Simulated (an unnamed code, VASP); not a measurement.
**CdS in two plane-wave programs**

Wanted: the spread between two codes on one cell, functional and k mesh.

Method: plane waves, with VASP 6.6.1 beside it; band structure at HSE06 and band structure at PBE0, in the unnamed code.

## Step 1: Set-up

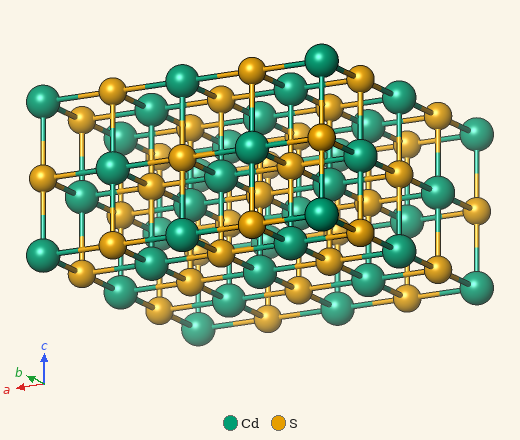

The starting structure, seen from a free direction (cadmium teal, sulfur orange). 2×2×1 cells are drawn. This picture shows the conventional cell, with its axes. Some periodic images of atoms are drawn too.

Structure file:

```xyz
2
Lattice="0.0000 2.7532 2.7532 2.7532 0.0000 2.7532 2.7532 2.7532 0.0000" Properties=species:S:1:pos:R:3 pbc="T T T"
Cd    0.0000    0.0000    0.0000
S     2.7532    2.7532    2.7532
```

## Step 2: VASP: band structure, HSE06

The same path points are solved in both programs, so levels can be compared one by one.

Lines of VASP's logs that name or quote its potential files are left out.

Contents of INCAR:

```
SYSTEM = CdS
PREC = Accurate
ENCUT = 350
EDIFF = 1E-06
NELM = 100
ISMEAR = 0
SIGMA = 0.03
LREAL = .FALSE.
ALGO = Normal
LHFCALC = .TRUE.
AEXX = 0.25
GGA = PE
HFSCREEN = 0.2
LASPH = .TRUE.
NBANDS = 15
PRECFOCK = Fast
LORBIT = 11
LWAVE = .FALSE.
LCHARG = .FALSE.
KPAR = 4
```

Contents of POSCAR:

```
CdS
1.0
    0.0000000000      2.7532440000      2.7532440000
    2.7532440000      0.0000000000      2.7532440000
    2.7532440000      2.7532440000      0.0000000000
Cd S
1 1
Direct
    0.0000000000      0.0000000000      0.0000000000
    0.5000000000      0.5000000000      0.5000000000
```

Contents of KPOINTS:

```
Automatic mesh
0
Gamma
5 5 5
0 0 0
```

Contents of KPOINTS_OPT:

```
Line mode
10
Line-mode
Reciprocal
  0.00000000   0.00000000   0.00000000 GAMMA
  0.50000000   0.00000000   0.50000000 X

  0.50000000   0.00000000   0.50000000 X
  0.50000000   0.25000000   0.75000000 W

  0.50000000   0.25000000   0.75000000 W
  0.37500000   0.37500000   0.75000000 K

  0.37500000   0.37500000   0.75000000 K
  0.00000000   0.00000000   0.00000000 GAMMA

  0.00000000   0.00000000   0.00000000 GAMMA
  0.50000000   0.50000000   0.50000000 L

  0.50000000   0.50000000   0.50000000 L
  0.62500000   0.25000000   0.62500000 U

  0.62500000   0.25000000   0.62500000 U
  0.50000000   0.25000000   0.75000000 W

  0.50000000   0.25000000   0.75000000 W
  0.50000000   0.50000000   0.50000000 L

  0.50000000   0.50000000   0.50000000 L
  0.37500000   0.37500000   0.75000000 K

  0.62500000   0.25000000   0.62500000 U
  0.50000000   0.00000000   0.50000000 X
```

Potentials, in the order of the species: Cd and S (PBE family, release 64).

On the command line:

```sh
$ mpirun -np 4 vasp_std
```

Numbers of over 12 decimals in the logs are rounded to 6 here.

Log:

```text
[banner, memory and clock lines left out]
running    4 mpi-ranks, on    1 nodes
 distrk:  each k-point on    1 cores,    4 groups
 distr:  one band on    1 cores,    1 groups

 POSCAR found type information on POSCAR CdS
 POSCAR found :  2 types and       2 ions
 LDA part: xc-table for (Slater+PW92), standard interpolation
 found WAVECAR, reading the header
 POSCAR, INCAR and KPOINTS ok, starting setup
 FFT: planning ... GRIDC
 FFT: planning ... GRID_SOFT
 FFT: planning ... GRID
 reading WAVECAR
 the WAVECAR file was read successfully
 initial charge from wavefunction
 entering main loop
       N       E                     dE             d eps       ncg     rms          rms(c)
DAV:   1    -0.736061872550E+01   -0.73606E+01   -0.11779E+00   321   0.117E+01    0.318E+00
DAV:   2    -0.735244241784E+01    0.81763E-02   -0.76620E-02   349   0.375E+00    0.169E+00
DAV:   3    -0.734410512725E+01    0.83373E-02   -0.15536E-02   377   0.147E+00    0.101E+00
DAV:   4    -0.734311632241E+01    0.98880E-03   -0.27228E-03   363   0.515E-01    0.654E-01
DAV:   5    -0.734296592202E+01    0.15040E-03   -0.30012E-04   356   0.165E-01    0.401E-01
DAV:   6    -0.734288857305E+01    0.77349E-04   -0.24868E-05   370   0.552E-02    0.229E-01
DAV:   7    -0.734285714212E+01    0.31431E-04   -0.10900E-05   335   0.291E-02    0.126E-01
DAV:   8    -0.734284610499E+01    0.11037E-04   -0.42643E-06   349   0.170E-02    0.684E-02
DAV:   9    -0.734284223265E+01    0.38723E-05   -0.11856E-06   227   0.100E-02    0.384E-02
DAV:  10    -0.734284081875E+01    0.14139E-05   -0.47082E-07   185   0.673E-03    0.219E-02
DAV:  11    -0.734284022329E+01    0.59545E-06   -0.17381E-07   185   0.420E-03
   1 F= -.73428402E+01 E0= -.73428402E+01  d E =-.890031E-13
 Start KPOINTS_OPT (optional k-point list driver)
k-point batch [1-10\100]
       N       E                     dE             ncg
DAV:   1     0.287821936042E+03   -0.21458E+04      308
DAV:   2    -0.822005708328E+03   -0.11098E+04      349
DAV:   3    -0.872079043785E+03   -0.50073E+02      377
DAV:   4    -0.872638470294E+03   -0.55943E+00      398
DAV:   5    -0.872642069649E+03   -0.35994E-02      384
DAV:   6    -0.872642098537E+03   -0.28888E-04      370
DAV:   7    -0.872642098940E+03   -0.40366E-06      298
[...]
k-point batch [91-100\100]
       N       E                     dE             ncg
DAV:   1     0.181467034208E+03   -0.54265E+04      316
DAV:   2    -0.869167273613E+03   -0.10506E+04      377
DAV:   3    -0.914652199862E+03   -0.45485E+02      356
DAV:   4    -0.915119784477E+03   -0.46758E+00      384
DAV:   5    -0.915123036165E+03   -0.32517E-02      391
DAV:   6    -0.915123063059E+03   -0.26894E-04      370
DAV:   7    -0.915123063402E+03   -0.34334E-06      290
```

OUTCAR, selected parts (step 2):

```text
ion  position               nearest neighbor table
   1  0.000  0.000  0.000-   2 2.75   2 2.75   2 2.75   2 2.75   2 2.75   2 2.75
   2  0.500  0.500  0.500-   1 2.75   1 2.75   1 2.75   1 2.75   1 2.75   1 2.75

  LATTYP: Found a face centered cubic cell.
 ALAT       =     5.5064880000

 Subroutine GETGRP returns: Found 48 space group operations
 (whereof 48 operations were pure point group operations)

The static configuration has the point symmetry O_h .

 Found     10 irreducible k-points:

   k-points           NKPTS =     10   k-points in BZ     NKDIM =    125   number of bands    NBANDS=     15

   dimension x,y,z NGX =    24 NGY =   24 NGZ =   24
   dimension x,y,z NGXF=    48 NGYF=   48 NGZF=   48

   ENCUT  =  350.0 eV  25.72 Ry    5.07 a.u.   5.94  5.94  5.94*2*pi/ulx,y,z

   NELECT =      18.0000    total number of electrons

 k-points in reciprocal lattice and weights: Automatic mesh
   0.00000000  0.00000000  0.00000000       0.008
   0.20000000  0.00000000  0.00000000       0.064
   0.40000000  0.00000000  0.00000000       0.064
   0.20000000  0.20000000  0.00000000       0.048
   0.40000000  0.20000000  0.00000000       0.192
  -0.40000000  0.20000000  0.00000000       0.192
  -0.20000000  0.20000000  0.00000000       0.096
   0.40000000  0.40000000  0.00000000       0.048
  -0.40000000  0.40000000  0.00000000       0.096
  -0.40000000  0.40000000  0.20000000       0.192

  exchange ACFDT corr.  =         0.00000000  see jH, gK, PRB 81, 115126

 average (electrostatic) potential at core
       1 -31.6973       2 -84.0853

 E-fermi :   2.2559

 k-point     1 :       0.0000    0.0000    0.0000
  band No.  band energies     occupation
    ...
      5      -6.6885      2.00000
      6      -6.6884      2.00000
      7       1.3904      2.00000
      8       1.3904      2.00000
      9       1.3904      2.00000
     10       3.9438      0.00000
     11      12.4614      0.00000
     12      12.4614      0.00000
     13      12.4614      0.00000
     14      14.4818      0.00000
    ...

 k-point     2 :       0.2000    0.0000    0.0000
  band No.  band energies     occupation
    ...
      5      -6.6275      2.00000
      6      -6.6274      2.00000
      7      -0.7565      2.00000
      8       1.6106      2.00000
      9       1.6106      2.00000
     10       5.9593      0.00000
     11      10.4543      0.00000
     12      11.3539      0.00000
     13      11.3539      0.00000
     14      13.8143      0.00000
    ...

 k-point     3 :       0.4000    0.0000    0.0000
  band No.  band energies     occupation
    ...
      5      -6.5208      2.00000
      6      -6.5207      2.00000
      7      -2.7680      2.00000
      8       2.0103      2.00000
      9       2.0103      2.00000
     10       6.6458      0.00000
     11       9.4140      0.00000
     12       9.4140      0.00000
     13      10.1959      0.00000
     14      14.8945      0.00000
    ...

  energy-cutoff  :      350.00
  volume of cell :       41.74
      direct lattice vectors                 reciprocal lattice vectors
     0.000000000  2.753244000  2.753244000    -0.181603955  0.181603955  0.181603955
     2.753244000  0.000000000  2.753244000     0.181603955 -0.181603955  0.181603955
     2.753244000  2.753244000  0.000000000     0.181603955  0.181603955 -0.181603955

 POSITION                                       TOTAL-FORCE (eV/Angst)
 -----------------------------------------------------------------------------------
      0.00000      0.00000      0.00000        -0.000000      0.000000      0.000000
      2.75324      2.75324      2.75324         0.000000     -0.000000     -0.000000
 -----------------------------------------------------------------------------------
    total drift:                               -0.000024     -0.000000     -0.000010

  FREE ENERGIE OF THE ION-ELECTRON SYSTEM (eV)
  ---------------------------------------------------
  free  energy   TOTEN  =        -7.3428402233 eV

  energy  without entropy=       -7.3428402233  energy(sigma->0) =       -7.34284022

 total charge
# of ion       s       p       d       tot
------------------------------------------
    1        0.333   0.231   9.610  10.174
    2        1.327   2.401   0.000   3.728
--------------------------------------------------
tot          1.660   2.632   9.610  13.902

[... 3 further parts left out ...]
```

## Step 3: unnamed code: band structure, HSE06

The unnamed code runs on its default PAW (the set named soft_2) files.

The same cell, functional, mesh and smearing now go to the unnamed code, which takes its cutoff from its data sets.

Contents of input.yaml:

```yaml
crystal:
  lattice:
    - [0.0, 2.753244, 2.753244]
    - [2.753244, 0.0, 2.753244]
    - [2.753244, 2.753244, 0.0]
  atoms:
    - { symbol: Cd, position: [0.0, 0.0, 0.0] }
    - { symbol: S, position: [0.5, 0.5, 0.5] }
hamiltonian:
  xc: { exchange: pbe, correlation: pbe, exx: { coeff: 0.25, omega: 0.2 } }
  pseudopotentials: { kind: paw }
kpoints:
  mp_grid: { grid: [5, 5, 5] }
  band_path:
    path:
      - [0.0, 0.0, 0.0]
      - [0.5, 0.0, 0.5]
      - [0.5, 0.22222, 0.72222]
      - [0.40278, 0.34722, 0.75]
      - [0.20833, 0.20833, 0.41667]
      - [0.125, 0.125, 0.25]
      - [0.27778, 0.27778, 0.27778]
      - [0.55556, 0.38889, 0.55556]
      - [0.58333, 0.25, 0.66667]
      - [0.5, 0.30556, 0.69444]
      - [0.48611, 0.48611, 0.52778]
      - [0.625, 0.25, 0.625]
      - [0.5, 0.0, 0.5]
    npoints: 1
scf:
  occupations: { method: gaussian, width: 0.03 }
  n_extra_bands: 7
output:
  forces: true
  stress: true
  eigenvalues: true
```

On the command line:

```sh
$ dft run input.yaml --threads 4 --pin off --max-ram 9216MiB --backend cpu --events-out ev --progress --plain --runs-dir out
```

Log:

```text
Warning: output.stress: scf.convergence.dr2_threshold = 1e-7 eV (the SCF's general default) is looser than the 2e-10 eV advised for a printed stress (1e-10 eV for each atom of the cell: 2). What an SCF threshold leaves in a stress goes as its square root, and in the free energy as the threshold itself, and one threshold admits the most on a small cell: [figures from the program's tests cut] Set scf.convergence.dr2_threshold to 2e-10 eV or tighter. The threshold is an SCF's pass mark: one that does not reach it within its budget of iterations ends unconverged, or closes short of it on a stop that the run arms, and scf.convergence.dr2_threshold's page says what that costs each kind of run
Warning: output.stress: scf.exx.energy_threshold = 1e-6 eV is looser than the 2e-8 eV advised for a stress under a hybrid functional (1e-8 eV for each atom of the cell: 2). Every SCF of the exchange loop can meet its threshold on dr2 while the loop round them stops early: no threshold on dr2 bounds what that leaves in the stress. Set scf.exx.energy_threshold to 2e-8 eV or tighter. The threshold is the loop's pass mark: a loop that does not reach it within its budget of cycles ends unconverged, and scf.exx.energy_threshold's page has the law
scf.n_extra_bands = 7 over 13 filled bands (N_el = 26.0): the run solves 20 bands
Engine: dft, aarch64-unknown-linux-gnu
Pseudopotentials: kind: paw
Pseudopotential: Cd, paw, valence charge 20, recommended cutoff 420 eV (normal), Cd.paw
Pseudopotential: S, paw, valence charge 6, recommended cutoff 420 eV (normal), S.paw
Functional definition: unnamed
  parameter a_1 = 0.25
  parameter omega_1 = 0.2/angstrom
  exchange = pbe_x + (-a_1)*pbe_x_sr(omega_1) + a_1*exact_x_sr(omega_1)
  correlation = pbe_c
Crystal: 2 atoms, lattice volume = 41.741 Å³
Basis set: ecut = 420 eV, 869 PW (Γ), exchange–correlation on 54×54×54 points (8 copies of the dense FFT grid, shifted against one another)
Bands: 20, of which v1, the nominal top of the filled ones, is band 13 counted from 1 (12 counted from 0)
Symmetry: 48 space group operations
Space group: Fm-3m (ITA 225), of the structure as read, at distance tolerance 3.5e-5 Å
k-points: 10 of 125
Non-local potential: Cd, projectors of the file, l = 0: 3, l = 1: 2, l = 2: 2, l = 3: 1
Non-local potential: S, projectors of the file, l = 0: 2, l = 1: 2, l = 2: 2
PAW form: soft (Blöchl's): semilocal exchange-correlation on the pseudo side does not see the compensation charge
PAW frozen core: Cd, regenerated for the run's functional, and the local potential with it (the file was generated under x = pbe(κ = 0.804, μ = 0.219515), c = pbe(β = 0.066725))
PAW frozen core: S, regenerated for the run's functional, and the local potential with it (the file was generated under x = pbe(κ = 0.804, μ = 0.219515), c = pbe(β = 0.066725))
PAW one-centre angular grid: Cd, 590 points (default); XC on 64 Gauss nodes
PAW one-centre angular grid: S, 110 points (default); XC on 64 Gauss nodes
Initial density: superposition of atomic densities (neutral atoms: chi_scale 0, normalization atom), corrected by the library's trained network
Initial wavefunctions: pseudopotential atomic-orbital guess
Functional: x = pbe(κ = 0.804, μ = 0.219515), c = pbe(β = 0.066725), warm-up for x = pbe(κ = 0.804, μ = 0.219515) + 0.25 (exact − pbe) at short range (hse, ω = 0.2 Å⁻¹), c = pbe(β = 0.066725)
SCF iter   1: F=—  HF=-9157.535162 eV  |F-HF|=—  |Δ(HF+E_count)|=         —  Δρ=1.46e-3  dr2=1.34e-3  ethr=1.77e-3  ⟨swp⟩=10.2  Hψ=972  notcnv=0
preconditioner: auto → none  [insulator: Δε(μ)=0.774 eV  Ē_g=15.056 eV  σ=0.030 eV  W_gap=1.00  n_scr=14 (ndim 8)  ℏωp=24.4 eV  f_vac=0.007  D(μ)=0.00/eV (n_scr^D=0)]
SCF iter   2: F=—  HF=-9157.535040 eV  |F-HF|=—  |Δ(HF+E_count)|=   1.22e-4  Δρ=7.71e-4  dr2=1.97e-4  ethr=5.15e-6  ⟨swp⟩=4.6  Hψ=546  notcnv=0  defer=1
SCF iter   3: F=-9157.535038 eV  HF=-9157.535019 eV  |F-HF|=1.91e-5  |Δ(HF+E_count)|=   2.09e-5  Δρ=3.10e-4  dr2=2.51e-5  ethr=7.60e-7  ⟨swp⟩=3.0  Hψ=385  notcnv=0
SCF 1 stopped early in 3 iterations: F = -9157.535038 eV  dr2 = 2.51e-5
  greatest PAW one-centre occupation: 1.000 electrons in one spin orbital (limit 2), on the Cd atom at site 0 (counted from 0), in its partial waves of l = 0
Initial density: handed on by an earlier stage of this run
Initial wavefunctions: those handed on with the density
Functional: x = pbe(κ = 0.804, μ = 0.219515) + 0.25 (exact − pbe) at short range (hse, ω = 0.2 Å⁻¹), c = pbe(β = 0.066725)
Exchange kernel: α = 0.2500, screened, ω = 0.2000 Å⁻¹, Wigner–Seitz truncation, v(0) = 1124.9544 eV·Å³, q-mesh 5×5×5, nearest image of the exchange supercell L = 19.47 Å, pair-density grid 15×15×15, without the augmentation charges, whose exchange is taken in its separable form by FFT convolution over the k-point mesh (sized by the pseudopotential files, 24×24×24 at the most), smooth part of the exact exchange by density-matrix convolution
Frozen-core exchange: fock
SCF iter   1: F=—  HF=-9161.905775 eV  |F-HF|=—  |Δ(HF+E_count)|=         —  Δρ=7.73e-3  dr2=1.72e-2  ethr=9.66e-7  ⟨swp⟩=6.5  Hψ=936  notcnv=0
preconditioner: auto → none  [insulator: Δε(μ)=1.696 eV  Ē_g=17.288 eV  σ=0.030 eV  W_gap=1.00  n_scr=14 (ndim 8)  ℏωp=24.4 eV  f_vac=0.007  D(μ)=0.00/eV (n_scr^D=0)]
SCF iter   2: F=—  HF=-9161.901771 eV  |F-HF|=—  |Δ(HF+E_count)|=   4.00e-3  Δρ=2.84e-3  dr2=2.54e-3  ethr=9.66e-7  ⟨swp⟩=4.0  Hψ=585  notcnv=0
SCF iter   3: F=—  HF=-9161.909920 eV  |F-HF|=—  |Δ(HF+E_count)|=   8.15e-3  Δρ=1.88e-3  dr2=9.81e-4  ethr=9.66e-7  ⟨swp⟩=4.1  Hψ=556  notcnv=0
SCF iter   4: F=—  HF=-9161.909721 eV  |F-HF|=—  |Δ(HF+E_count)|=   1.98e-4  Δρ=3.76e-4  dr2=5.12e-5  ethr=9.66e-7  ⟨swp⟩=3.0  Hψ=410  notcnv=0
SCF iter   5: F=—  HF=-9161.909842 eV  |F-HF|=—  |Δ(HF+E_count)|=   1.21e-4  Δρ=1.79e-4  dr2=1.22e-5  ethr=1.37e-7  ⟨swp⟩=3.0  Hψ=386  notcnv=0
iter 6 solved again at ethr=5.23e-10 eV; its pass at ethr=4.28e-8 eV (dr2=1.36e-7 eV) is discarded
SCF iter   6: F=-9161.909839 eV  HF=-9161.909839 eV  |F-HF|=2.71e-7  |Δ(HF+E_count)|=   2.84e-6  Δρ=2.66e-5  dr2=1.18e-6  ethr=5.23e-10  ⟨swp⟩=4.0  Hψ=890  notcnv=0  defer=4
SCF 2 stopped early in 6 iterations: F = -9161.909839 eV  dr2 = 1.18e-6
  greatest PAW one-centre occupation: 1.001 electrons in one spin orbital (limit 2), on the Cd atom at site 0 (counted from 0), in its partial waves of l = 1
hybrid outer 1: dexx = +9.641e-3 eV, tail = 2.61e-5 eV
Exchange kernel: α = 0.2500, screened, ω = 0.2000 Å⁻¹, Wigner–Seitz truncation, v(0) = 1124.9544 eV·Å³, q-mesh 5×5×5, nearest image of the exchange supercell L = 19.47 Å, pair-density grid 15×15×15, without the augmentation charges, whose exchange is taken in its separable form by FFT convolution over the k-point mesh (sized by the pseudopotential files, 24×24×24 at the most), smooth part of the exact exchange by density-matrix convolution
Frozen-core exchange: fock
SCF iter   1: F=—  HF=-9161.909876 eV  |F-HF|=—  |Δ(HF+E_count)|=         —  Δρ=5.32e-5  dr2=3.01e-7  ethr=5.01e-7  ⟨swp⟩=3.4  Hψ=437  notcnv=0
preconditioner: auto → none  [insulator: Δε(μ)=1.759 eV  Ē_g=17.247 eV  σ=0.030 eV  W_gap=1.00  n_scr=14 (ndim 8)  ℏωp=24.4 eV  f_vac=0.007  D(μ)=0.00/eV (n_scr^D=0)]
SCF iter   2: F=—  HF=-9161.909876 eV  |F-HF|=—  |Δ(HF+E_count)|=   1.47e-8  Δρ=1.84e-5  dr2=7.46e-8  ethr=1.08e-9  ⟨swp⟩=3.5  Hψ=459  notcnv=0
SCF iter   3: F=—  HF=-9161.909876 eV  |F-HF|=—  |Δ(HF+E_count)|=   1.29e-8  Δρ=3.92e-6  dr2=1.61e-8  ethr=2.15e-10  ⟨swp⟩=3.0  Hψ=395  notcnv=0
SCF iter   4: F=-9161.909876 eV  HF=-9161.909876 eV  |F-HF|=3.43e-9  |Δ(HF+E_count)|=   7.26e-8  Δρ=2.58e-6  dr2=4.02e-9  ethr=9.20e-12  ⟨swp⟩=4.0  Hψ=569  notcnv=0
SCF 3 converged in 4 iterations: F = -9161.909876 eV  dr2 = 4.02e-9
  Residual-converged pass: ⟨swp⟩=2.0  Hψ=253  notcnv=0  max |occ|·‖R‖ = 2.3e-6 eV (tolerance 2.4e-6 eV)  dr2=4.02e-9  dr2_onsite=2.35e-10  max |Δocc| = 0.0e0
hybrid outer 2: dexx = +2.150e-7 eV, tail = 3.02e-8 eV, Δε = 2.83e-3 eV (about 1.15e-4 eV left of the loop's levels)
NSCF: frozen V_eff on 13 k-points
hybrid SCF converged: 2 outer / 10 inner (+3 warm-up), last move |dexx| = 2.15e-7 eV, tail = 3.02e-8 eV
Stability not checked: this state was not tested for a lower state beside it, because the functional holds exact exchange (a hybrid, or Hartree-Fock), whose exchange loop this test does not read (fock_operator; see scf.lower_state_search)
Free energy (F): -9161.909876 eV
Frozen-core exchange: fock
Harris-Foulkes:  -9161.909876 eV  (|F-HF|=3.43e-9)
Internal energy: -9161.909876 eV  (E = F + TS)
E sigma→0 (E₀):  -9161.909876 eV
Fermi energy:    9.648871 eV
--- Per-component energies (eV) ---
  E_band       = -511.780673
  E_kinetic    = 611.633333
  E_local      = -3573.124131  (includes V_loc(G=0)·N_el)
  E_nonlocal   = 63.934008
  E_hartree    = 1655.503001
  E_xc         = -218.223413
  E_vxc        = -244.805879  (∫ρ·V_xc dr)
  E_exx        = -99.988962  (= α·E_x^exact, valence–valence)
  E_paw        = -4645.260917  (= ΣΔE_a)
  E_vpaw       = -480.448782  (= ΣTr[D̂ρ^β])
  E_aug_tail   = 0.000016  (compensation charges beyond the density's cutoff)
  E_ewald      = -2955.687317
  E_core_change = -0.695494  (= ΣΔE_core)
  E_smearing   = -0.000000  (= −TS)
  E_closure    = -0.000000  (closes the sum)
  Σ components = -9161.909876   (vs F -9161.909876, Δ=0.00e0)
--- Forces (eV/Å), atoms counted from 1 ---
  atom   1  Cd    -0.00000000     0.00000000     0.00000000
  atom   2  S      0.00000000     0.00000000     0.00000000
  max |Σ_I F_I| component: 4.93e-30 eV/Å
--- Stress (GPa, compression-positive) ---
       -2.130462      -0.000000      -0.000000
        0.000000      -2.130462      -0.000000
        0.000000       0.000000      -2.130462
  P = ⅓ Tr σ = -2.1305 GPa (-21.305 kbar)
--- Band table (eV; the first three rows and the last of 10) ---
  k-point 0: bands = [... 9 lower, -0.0769, 8.0353, 8.0353, 8.0353, 10.6207, 19.0934, 19.0934, 19.0934, ... 3 higher]
  k-point 1: bands = [... 9 lower, -0.0157, 5.9042, 8.2619, 8.2619, 12.6310, 17.0788, 17.9951, 17.9951, ... 3 higher]
  k-point 2: bands = [... 9 lower, 0.0903, 3.9009, 8.6724, 8.6724, 13.3000, 16.0601, 16.0601, 16.8589, ... 3 higher]
  k-point 9: bands = [... 9 lower, 0.4819, 4.7577, 5.9138, 6.8984, 13.0156, 16.2776, 16.9475, 18.6074, ... 3 higher]
```

It took 21 s on 4 threads of Arm Neoverse V2, shared host; peak memory 0.83 GiB; 77 s of CPU time.

Reading the cycles: dr2 is the Hartree energy of the density residual (eV), the measure of convergence; HF is the Harris–Foulkes estimate of the energy, which meets the free energy F at convergence.

(Continued in part 2 of 2.)

[Lines on the potential files, build, host, timing and source positions are cut from VASP's logs without a mark.]

[Logs are printed without paths, hosts, clocks, repeated set-up lines and the standing remarks that a program may print on its own settings, such as how far it seeks lower states.]

[Hosts, paths, dates, database ids (printed as entryN), source tags and the programs' standing remarks are cut or masked in the printed files.]
